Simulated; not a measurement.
# Charge states of Zn_Al in Al₂O₃

Zn on an Al site (Zn_Al) in Al₂O₃ (R3̄c), in a supercell of 80 atoms. The total energies were computed with PBEsol. Formation energies are given with chemical potentials of the pure elements. For Al that is the Al-rich limit. Other conditions shift all charge states alike, by an amount that depends on the compounds of Zn too. Each straight piece belongs to one charge state, whose charge is the slope; dots mark the transition levels.

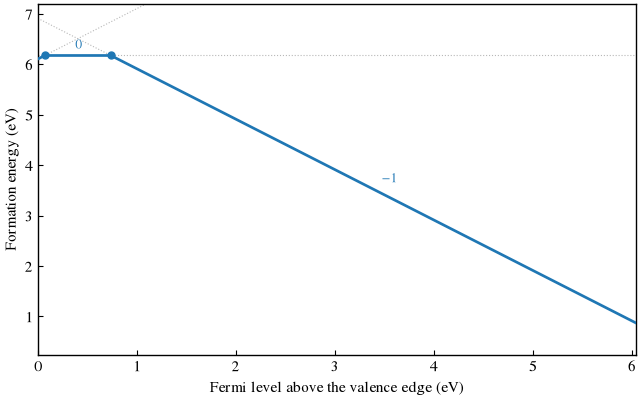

**Which charge state is the lowest with the Fermi level 4.8 eV above the valence edge, and what does the defect cost there?** −1, at 2.11 eV.

**Where is the level ε(0/−1)?** 0.74 eV above the valence edge, which is 5.30 eV below the conduction edge.

**Does it act as a donor or an acceptor when the Fermi level is in the middle of the gap?** As an acceptor: it is negatively charged.

Levels within about 0.2 eV of a band edge can't be told from shallow ones in a cell of 80 atoms. Charge states from +1 to −1 were run. Charged states carry corrections for the periodic images and the potential's zero, of up to 0.24 eV. The gap of 6.04 eV is that of PBEsol, which is as a rule too small; with a hybrid functional levels can move by an eV or more too. The chemical potential of Zn is that of the pure element; where a compound with the host's elements holds it more firmly, the true limit is lower, which raises all these energies alike and leaves the levels alone.

Wall times in the study that this comes from, which may hold more runs than are used here, all on 4 threads of Arm Neoverse V2, shared host:

| run | level | formula | atoms | charge | k-mesh | cutoff | runs | wall time |
| --- | --- | --- | --- | --- | --- | --- | --- | --- |
| relaxation of atoms | PBEsol | Al31ZnO48 | 80 | -1 | 1×1×1 | 420 eV | 1 | 44 s |
| relaxation of atoms | PBEsol, spin-polarised | Al31ZnO48 | 80 | 0 | 1×1×1 | 420 eV | 1 | 1.7 min |
| relaxation of atoms | PBEsol | Al31ZnO48 | 80 | +1 | 1×1×1 | 420 eV | 1 | 51 s |
| relaxation of atoms | PBEsol, spin-polarised | Al31ZnO48 | 80 | +1 | 1×1×1 | 420 eV | 1 | 1.8 min |
| relaxation of atoms and bands | PBEsol | Al2O3 | 10 | 0 | 2×2×2 | 420 eV | 1 | 2.3 s |
| SCF, from a saved state | PBEsol | Al31ZnO48 | 80 | -1 | 2×2×2 | 420 eV | 1 | 29 s |
| SCF, from a saved state | PBEsol, spin-polarised | Al31ZnO48 | 80 | 0 | 2×2×2 | 420 eV | 3 | 80 s to 2.5 min each |
| SCF and fields at the nuclei, from a saved state | PBEsol, spin-polarised | Al31ZnO48 | 80 | 0 | 2×2×2 | 420 eV | 1 | 2.4 min |
| SCF, from a saved state | PBEsol | Al31ZnO48 | 80 | +1 | 2×2×2 | 420 eV | 1 | 57 s |
| SCF and fields at the nuclei, from a saved state | PBEsol, spin-polarised | Al31ZnO48 | 80 | +1 | 2×2×2 | 420 eV | 1 | 2.2 min |
| SCF and bands | PBEsol | Al2O3 | 10 | 0 | 4×4×4 | 420 eV | 1 | 2.5 s |
| place-levels (post-processing) | PBEsol | Al31ZnO48 | 80 | 0 | – | – | 1 | 0.37 s |

Each time is that of one step. Some steps read the files of earlier runs, which need not all be listed here.
